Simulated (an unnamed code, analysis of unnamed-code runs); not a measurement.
## YPO4 (I4_1/amd):H_i (−1), local modes and isotope shifts

Aim: the vibrational modes that H_i brings to YPO4 (I4_1/amd) at charge −1. Model: a cell of 48 host atoms with 1 H put in, relaxed beforehand.

Calculated with the unnamed code; plane-wave PAW DFT, LDA; finite-displacement force constants among the atoms nearest to a defect, the others at rest.

## (1) The starting structure

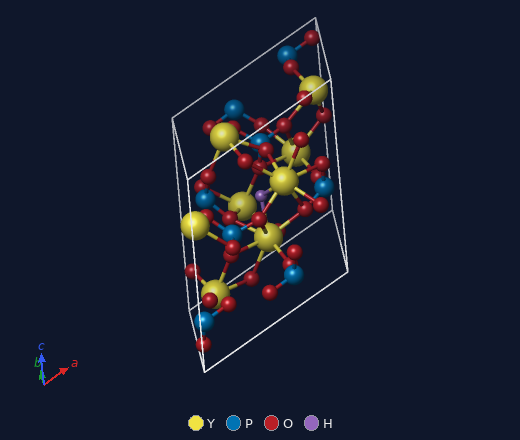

The cell as given, slightly off an axis (yttrium yellow, phosphorus blue, oxygen red, hydrogen purple).

The cell holds 49 atoms: 8 Y, 8 P, 32 O and 1 H. Its edges and angles: a = 9.052 Å, b = 9.052 Å, c = 9.634 Å, α = 57.9°, β = 57.9°, γ = 64.3°. It derives from YPO4 (space group I4_1/amd). Nearest the centre at fractional (0.839, 0.286, 0.911): H49 at 0.09 Å, Y8 at 2.12 Å, Y1 at 2.12 Å, O35 at 2.20 Å, O28 at 2.21 Å, O40 at 2.31 Å, O17 at 2.31 Å, O31 at 2.67 Å. The cell carries charge −1.

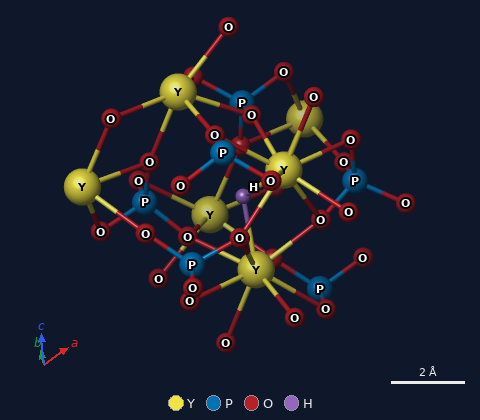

The atoms within 5 Å of the centre.

The cell's shortest repeat is 9.1 Å.

## (2) Vibrational modes, charge −1

Displacing only the atoms next to the defect is far cheaper than the whole cell and serves for modes that stay there; each atom costs up to six self-consistent solves.

The 8 atoms nearest to the defect's starting centre are displaced in turn, the others stay at rest.

The choice cuts a shell of neighbours at 2.68 Å, so modes on the outermost atoms depend on the cut, which can also split degenerate modes.

File phon.qm1/input.yaml:

```yaml
crystal:
  lattice:
    - [0.0, 6.81200322, 5.96132021]
    - [6.81200322, 0.0, 5.96132021]
    - [6.81200322, 6.81200322, 0.0]
  atoms:
    - { symbol: "Y", position: [-0.01090170417, 0.02144366854, -0.01037336851] }
    - { symbol: "Y", position: [0.24985183603, 0.25077471327, 0.25241719227] }
    - { symbol: "Y", position: [0.5039182793, 0.50345123702, 0.50034906886] }
    - { symbol: "Y", position: [0.74728154976, 0.74797275927, 0.75189532753] }
    - { symbol: "Y", position: [0.12289036144, 0.62751272604, 0.87571054886] }
    - { symbol: "Y", position: [0.36822088697, 0.87543298636, 0.12834674248] }
    - { symbol: "Y", position: [0.62879206417, 0.12698054196, 0.37290791161] }
    - { symbol: "Y", position: [0.87576093581, 0.364714363, 0.64633624961] }
    - { symbol: P, position: [0.12281149081, 0.62511551502, 0.37706536567] }
    - { symbol: P, position: [0.37365947483, 0.87836528372, 0.62592859625] }
    - { symbol: P, position: [0.62332025669, 0.11668604831, 0.8712896428] }
    - { symbol: P, position: [0.87915312407, 0.37301144292, 0.13061407658] }
    - { symbol: P, position: [-0.00199163168, 0.00099860632, 0.50327594555] }
    - { symbol: P, position: [0.26461516677, 0.2463999192, 0.74160616029] }
    - { symbol: P, position: [0.49318110194, 0.50568364708, -0.00207487502] }
    - { symbol: P, position: [0.75092836744, 0.75216772838, 0.25003610813] }
    - { symbol: O, position: [0.12577145826, 0.24231224337, 0.70172364192] }
    - { symbol: O, position: [0.32003432943, 0.50935390478, 1.00160179712] }
    - { symbol: O, position: [0.58349836426, 0.75818656551, 0.23997301294] }
    - { symbol: O, position: [0.82957365564, 0.0050944741, 0.49814633068] }
    - { symbol: O, position: [0.20714428784, 0.88145228837, 0.79634235243] }
    - { symbol: O, position: [0.46195209063, 0.12712193642, 0.04465491676] }
    - { symbol: O, position: [0.70665633888, 0.38735250277, 0.29375933414] }
    - { symbol: O, position: [0.9586091832, 0.62780198432, 0.55088280516] }
    - { symbol: O, position: [0.12942751766, 0.45914185983, 0.36662605966] }
    - { symbol: O, position: [0.38036357831, 0.71063129291, 0.61705120837] }
    - { symbol: O, position: [0.60902734842, 0.95911988386, 0.86186490463] }
    - { symbol: O, position: [0.89899818349, 0.19066229461, 0.14289394953] }
    - { symbol: O, position: [0.00489245869, 0.83209312486, 0.67219700185] }
    - { symbol: O, position: [0.25368034994, 0.0866339617, 0.92029391652] }
    - { symbol: O, position: [0.51282711497, 0.3333465907, 0.16050169206] }
    - { symbol: O, position: [0.75505572154, 0.58785594329, 0.42243304243] }
    - { symbol: O, position: [0.16791966376, 0.9921144664, 0.33554593462] }
    - { symbol: O, position: [0.44589218087, 0.23697257935, 0.58403473734] }
    - { symbol: O, position: [0.6433951189, 0.51798127243, 0.81556406227] }
    - { symbol: O, position: [0.92072340783, 0.74172803387, 0.08406021101] }
    - { symbol: O, position: [0.0449559184, 0.37668472233, 0.13428262246] }
    - { symbol: O, position: [0.2942843356, 0.61505252865, 0.38308545559] }
    - { symbol: O, position: [0.54312390888, 0.87323967512, 0.63002720051] }
    - { symbol: O, position: [0.80614249608, 0.07679151723, 0.86718938417] }
    - { symbol: O, position: [0.11060013498, 0.79751363718, 0.21275536073] }
    - { symbol: O, position: [0.36676144945, 0.04728166841, 0.45702017393] }
    - { symbol: O, position: [0.61533178918, 0.29537641483, 0.71152404898] }
    - { symbol: O, position: [0.8692697082, 0.53558765815, 0.95827513997] }
    - { symbol: O, position: [0.24219049586, 0.41976478015, 0.75203762881] }
    - { symbol: O, position: [0.48819704302, 0.66882323282, 0.01227000167] }
    - { symbol: O, position: [0.73862804801, 0.92598666521, 0.25271785203] }
    - { symbol: O, position: [0.99102387009, 0.17141680265, 0.50635307507] }
    - { symbol: H, position: [0.84599411751, 0.27948462499, 0.90440815941] }
  host:
    repeats: [1, 1, 1]
    atoms:
      - { symbol: "Y", position: [0.0, 0.0, 0.0] }
      - { symbol: "Y", position: [0.25, 0.25, 0.25] }
      # ... 46 more atoms of the perfect host
total_charge: -1
basis:
  ecutwfc: 420
  xc_grid: 2
hamiltonian:
  xc: lda
kpoints:
  mp_grid: { grid: [1, 1, 1] }
scf:
  occupations: { method: fermi_dirac, width: 0.01 }
  max_iter: 80
output: {}
checkpoint:
  read: "../qm1.relax_smeared.run"
  write: "../phon.qm1.run"
  compress: false
  write_wavefunctions: false
  write_every: 100000
phonons:
  supercell: [1, 1, 1]
  displaced_sites: [0, 7, 16, 27, 30, 34, 39, 48]
```

Command:

```bash
$ dft run input.yaml --threads 4 --pin off --max-ram 7536MiB --backend cpu --events-out ev --progress --plain --runs-dir out
```

Numbers of over 12 decimals in the logs are rounded to 6 here.

The program printed:

```text
[... repeated set-up lines and file paths are left out, and long positions are rounded to six places ...]
Engine: dft, aarch64-unknown-linux-gnu
Pseudopotentials: kind: paw
Pseudopotential: Y, paw, valence charge 11, recommended cutoff 420 eV (normal), Y.paw
Pseudopotential: P, paw, valence charge 5, recommended cutoff 420 eV (normal), P.paw
Pseudopotential: O, paw, valence charge 6, recommended cutoff 420 eV (normal), O.paw
Pseudopotential: H, paw, valence charge 1, recommended cutoff 420 eV (normal), H.paw
Functional definition: SPW92
  exchange = slater_x
  correlation = pw_c
Crystal: 49 atoms, lattice volume = 553.251 Å³
Basis set: ecut = 420 eV, 10759 PW (Γ), exchange–correlation on 128×128×144 points (8 copies of the dense FFT grid, shifted against one another)
Bands: 210, of which v1, the nominal top of the filled ones, is band 161 counted from 1 (160 counted from 0)
Symmetry: 1 space group operations
k-points: 1
Non-local potential: Y, projectors of the file, l = 0: 3, l = 1: 2, l = 2: 2, l = 3: 1
Non-local potential: P, projectors of the file, l = 0: 2, l = 1: 2, l = 2: 2
Non-local potential: O, projectors of the file, l = 0: 2, l = 1: 2, l = 2: 1
Non-local potential: H, projectors of the file, l = 0: 2, l = 1: 1
PAW form: soft (Blöchl's): semilocal exchange-correlation on the pseudo side does not see the compensation charge
PAW frozen core: Y, regenerated for the run's functional, and the local potential with it (the file was generated under x = pbe(κ = 0.804, μ = 0.219515), c = pbe(β = 0.066725))
PAW frozen core: P, regenerated for the run's functional, and the local potential with it (the file was generated under x = pbe(κ = 0.804, μ = 0.219515), c = pbe(β = 0.066725))
PAW frozen core: O, regenerated for the run's functional, and the local potential with it (the file was generated under x = pbe(κ = 0.804, μ = 0.219515), c = pbe(β = 0.066725))
PAW one-centre angular grid: Y, 590 points (default); XC on 64 Gauss nodes
PAW one-centre angular grid: P, 110 points (default); XC on 64 Gauss nodes
PAW one-centre angular grid: O, 110 points (default); XC on 64 Gauss nodes
PAW one-centre angular grid: H, 110 points (default); XC on 64 Gauss nodes
Initial density: read from a saved state, or passed on in memory by an earlier SCF of this step, an earlier step, the calling program or the single point that the run made first
Initial wavefunctions: those read from a saved state, or passed on in memory by an earlier step or the calling program
Functional: x = slater, c = lda
iter 1 solved again at ethr=1.12e-11 eV; its pass at ethr=3.10e-3 eV (dr2=3.60e-8 eV) is discarded
SCF iter   1: F=—  HF=-53614.518728 eV  |F-HF|=—  |Δ(HF+E_count)|=         —  Δρ=2.62e-6  dr2=3.60e-8  ethr=1.12e-11  ⟨swp⟩=2.0  Hψ=587  notcnv=0
preconditioner: auto → Resta (q_TF=auto, 2.493 Å⁻¹)  ε∞=3.7  [insulator: Δε(μ)=3.747 eV  Ē_g=16.824 eV  σ=0.010 eV  W_gap=1.00  n_scr=152 (ndim 8)  ℏωp=27.6 eV  f_vac=0.018  D(μ)=0.00/eV (n_scr^D=0)  ε∞_Penn≈3.7]
SCF iter   2: F=—  HF=-53614.518728 eV  |F-HF|=—  |Δ(HF+E_count)|=   1.97e-9  Δρ=1.58e-6  dr2=1.50e-8  ethr=1.12e-11  ⟨swp⟩=1.0  Hψ=210  notcnv=0
SCF iter   3: F=—  HF=-53614.518728 eV  |F-HF|=—  |Δ(HF+E_count)|=  9.39e-10  Δρ=4.37e-7  dr2=9.05e-10  ethr=4.65e-12  ⟨swp⟩=3.0  Hψ=360  notcnv=0
SCF iter   4: F=—  HF=-53614.518728 eV  |F-HF|=—  |Δ(HF+E_count)|=  1.60e-10  Δρ=1.44e-7  dr2=8.76e-11  ethr=1.00e-12  ⟨swp⟩=2.0  Hψ=258  notcnv=0
SCF iter   5: F=-53614.518728 eV  HF=-53614.518728 eV  |F-HF|=0.00e0  |Δ(HF+E_count)|=  1.46e-11  Δρ=3.33e-8  dr2=5.74e-12  ethr=1.00e-12  ⟨swp⟩=5.0  Hψ=596  notcnv=0
SCF 1 converged in 5 iterations: F = -53614.518728 eV  dr2 = 5.74e-12
[...]
SCF 2 converged in 8 iterations: F = -53614.518704 eV  dr2 = 4.56e-12
[...]
SCF 3 converged in 4 iterations: F = -53614.518703 eV  dr2 = 1.16e-12
[...]
SCF 8 converged in 8 iterations: F = -53614.518708 eV  dr2 = 1.75e-12
[...]
SCF 9 converged in 4 iterations: F = -53614.518710 eV  dr2 = 7.73e-13
[...]
SCF 10 converged in 9 iterations: F = -53614.518618 eV  dr2 = 1.01e-12
[...]
SCF 11 converged in 4 iterations: F = -53614.518619 eV  dr2 = 3.50e-12
[...]
SCF 12 converged in 9 iterations: F = -53614.518666 eV  dr2 = 5.94e-13
[...]
SCF 13 converged in 4 iterations: F = -53614.518667 eV  dr2 = 1.36e-12
[...]
SCF 14 converged in 9 iterations: F = -53614.518616 eV  dr2 = 9.11e-13
[...]
SCF 45 converged in 4 iterations: F = -53614.518683 eV  dr2 = 1.15e-12
[...]
SCF 46 converged in 9 iterations: F = -53614.518685 eV  dr2 = 5.40e-13
[...]
SCF 47 converged in 4 iterations: F = -53614.518681 eV  dr2 = 1.56e-12
[...]
SCF 48 converged in 9 iterations: F = -53614.518675 eV  dr2 = 1.11e-12
[...]
SCF 49 converged in 4 iterations: F = -53614.518676 eV  dr2 = 1.11e-12
SCF converged after 5 iterations
Free energy (F): -53614.518728 eV
Harris-Foulkes:  -53614.518728 eV  (|F-HF|=0.00e0)
Internal energy: -53614.518728 eV  (E = F + TS)
E sigma→0 (E₀):  -53614.518728 eV
Fermi energy:    11.093538 eV
--- Per-component energies (eV) ---
  E_band       = -1107.399971
  E_kinetic    = 8795.963853
  E_local      = -16626.498533  (includes V_loc(G=0)·N_el)
  E_nonlocal   = 2289.703488
  E_hartree    = 5650.266681
  E_xc         = -4247.464407
  E_vxc        = -5143.285758  (∫ρ·V_xc dr)
  E_paw        = -30846.683895  (= ΣΔE_a)
  E_vpaw       = -1723.897363  (= ΣTr[D̂ρ^β])
  E_aug_tail   = 0.080970  (compensation charges beyond the density's cutoff)
  E_ewald      = -18636.563871
  E_core_change = 6.676986  (= ΣΔE_core)
  E_smearing   = -0.000000  (= −TS)
  E_closure    = -0.000000  (closes the sum)
  E_deformation_potential = -16.977077  (in the stress; not in F)
  Σ components = -53614.518728   (vs F -53614.518728, Δ=0.00e0)
--- Forces (eV/Å), atoms counted from 1 ---
  atom   1  Y     -0.00021157     0.00087970    -0.00020032
  atom   2  Y      0.00033716     0.00004800     0.00068830
  [... 5 atoms left out ...]
  atom   8  Y      0.00002940    -0.00043319     0.00064117
  [... 6 atoms left out ...]
  atom  15  P     -0.00012711    -0.00039401     0.00018197
  [... 1 atom left out ...]
  atom  17  O      0.00014614     0.00020208     0.00005984
  [... 10 atoms left out ...]
  atom  28  O      0.00012819    -0.00020686    -0.00012915
  [... 2 atoms left out ...]
  atom  31  O     -0.00043754    -0.00021912    -0.00015300
  [... 3 atoms left out ...]
  atom  35  O      0.00054096     0.00013518    -0.00054606
  [... 4 atoms left out ...]
  atom  40  O      0.00057053     0.00014813    -0.00005077
  [... 3 atoms left out ...]
  atom  44  O     -0.00018194     0.00016544    -0.00003830
  [... 4 atoms left out ...]
  atom  49  H      0.00082630     0.00021153    -0.00012799
  max |Σ_I F_I| component: 9.91e-7 eV/Å
--- Band table (eV) ---
  k-point 0: bands = ["-32.6025", "-32.5903", "-32.5875", "-32.5770", [... 202 left out ...] "16.5671", "16.7065", "16.7659", "16.8263"]
--- Phonons: 48 displaced members + reference (amplitude 0.0025 Å, Σ member SCF iterations 301) ---
  symmetry images taken by strict's conditions (phonons.symmetry_images: auto; settled by no image being taken that strict refuses)
  force constants formed among 8 of 49 sites (Y 0, Y 7, O 16, O 27, O 30, O 34, O 39, H 48); the other 41 at rest. The modes move the named sites alone.
  the frequencies, the zero-point energy and the sums are of the block with the acoustic sum rule laid on its rows. Row sums over every site: 2.6e-4 eV/Å² at the most
  transpose residual: 2.9e-4 eV/Å²
  largest component of a force at the reference: 8.8e-4 eV/Å on a named site, 9.6e-4 eV/Å on a site at rest
  frequencies among the named sites at Γ of the cell (cm⁻¹): 152.26 189.55 200.15 210.40 211.60 233.67 284.58 302.78 338.41 342.73 359.92 398.96 402.18 432.17 454.87 460.39 846.00 859.58 897.13 910.11 938.57 972.07 1279.60 1404.17
  unstable modes among the named sites: 0
  frequencies as built, with no sum rule (cm⁻¹): 152.26 189.54 200.15 210.41 211.60 233.67 284.58 302.78 338.42 342.74 359.92 398.96 402.18 432.17 454.87 460.39 846.00 859.59 897.13 910.11 938.57 972.07 1279.59 1404.17
  zero-point energy: 0.810972 eV/cell   skipped modes (ω ≤ 0): 0
  not written: the harmonic force-constant file, the file of eigenvectors (these modes' are written with the force constants), the density of states and the dispersion, which are of every site
```

Elapsed: 2.1 min, on 4 threads of Arm Neoverse V1, shared host; peak memory 0.71 GiB.

Frequencies (cm⁻¹): 152, 190, 200, 210, 212, 234, 285, 303, 338, 343, 360, 399, 402, 432, 455, 460, 846, 860, 897, 910, 939, 972, 1280, 1404.

The highest modes, neighbours within 0.3 cm⁻¹ together, with the atoms that hold the largest share of the mass-weighted motion:

| mode (cm⁻¹) | modes | mostly on | share |
| --- | --- | --- | --- |
| 1404 | 1 | H49 | 0.98 |
| 1280 | 1 | H49 | 0.97 |
| 972 | 1 | H49 and 2 O | 0.97 |
| 939 | 1 | 4 O atoms | 0.98 |
| 910 | 1 | 3 O atoms | 0.95 |
| 897 | 1 | O28 | 0.88 |
| 860 | 1 | 4 O atoms | 0.83 |
| 846 | 1 | H49 and 4 O | 0.98 |
| 460 | 1 | O35 | 0.82 |
| 455 | 1 | O28 | 0.83 |
| 432 | 1 | O31 | 0.80 |
| 402 | 1 | 4 O atoms | 0.97 |

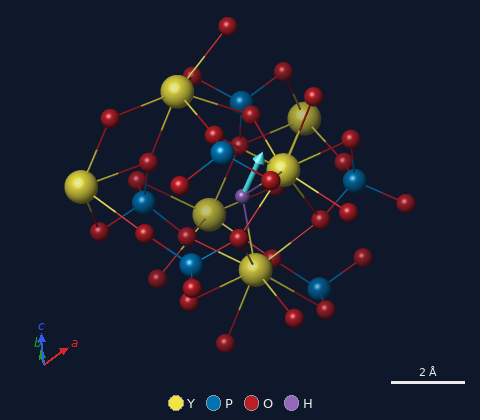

Displacements in the mode at 1404 cm⁻¹; arrows are exaggerated.

The same force constants with one atom's mass changed (harmonic; one of equivalent atoms and modes; a selection: the three modes with most weight on each atom were tried, and rows pass where the shift fits the atom's share). 0.113 u is the muon, whose zero-point motion makes the harmonic value poor.

| atom | mass (u) | new mass (u) | mode (cm⁻¹) | with the new mass (cm⁻¹) | old over new |
| --- | --- | --- | --- | --- | --- |
| H49 | 1.008 | 0.113 | 1404 | 4160 | 0.338 |
| H49 | 1.008 | 2.014 | 1404 | 1009 | 1.392 |
| H49 | 1.008 | 2.014 | 1280 | 961 | 1.331 |
| O35 | 15.999 | 17.999 | 910 | 882 | 1.032 |
| O28 | 15.999 | 17.999 | 897 | 853 | 1.052 |
| O35 | 15.999 | 17.999 | 460 | 437 | 1.054 |
| O28 | 15.999 | 17.999 | 455 | 436 | 1.044 |
| O28 | 15.999 | 17.999 | 338 | 321 | 1.054 |

## (3) What came out

```
atoms displaced      : 8
highest modes        : 1404, 1280, 972, 939 cm⁻¹
highest mode lies on : H49, share 0.98
```

**Reading.** The highest mode among the displaced atoms lies at 1404 cm⁻¹, with a share of 0.98 on H49. More than 3 % above the host's highest zone-centre mode (1186 cm⁻¹, from a linear-response run of the host's unit cell, which may be at another functional or a lower cutoff, so it is good to some per cent) lie 1404 cm⁻¹ (H49), 1280 cm⁻¹ (H49). A mode above the host's spectrum can't spread into the crystal, and holding atoms can only lower the highest mode, so that one is local unless the host has higher modes off the zone centre. In the relaxed cell the nearest neighbours of H49 are Y1 at 2.07 Å, Y8 at 2.07 Å and O35 at 2.24 Å. Whether the electrons beyond those of H⁺ bind to the hydrogen or fill the cell's lowest conduction state wasn't tested here; in the second case these are the modes of H⁺ beside free electrons. Deuterium moves the 1404 cm⁻¹ mode to 1009 cm⁻¹, a ratio of 1.392 against √2 = 1.414 for a hydrogen on a fixed wall. The deuterium mode falls into the host's spectrum, where it can mix. Limits: harmonic modes at zero temperature, the far atoms held, one cell of 49 atoms sampled at the zone centre, and LDA's own bond lengths, which move frequencies by a few per cent.

[Logs are printed without paths, hosts, clocks, repeated set-up lines and the standing remarks that a program may print on its own settings, such as how far it seeks lower states.]

[Hosts, paths, dates, database ids (printed as entryN), source tags and the programs' standing remarks are cut or masked in the printed files.]

[For some hosts the program warned that the k-mesh of the response run may be too coarse for force constants and the static dielectric constant; such warnings are not shown here.]
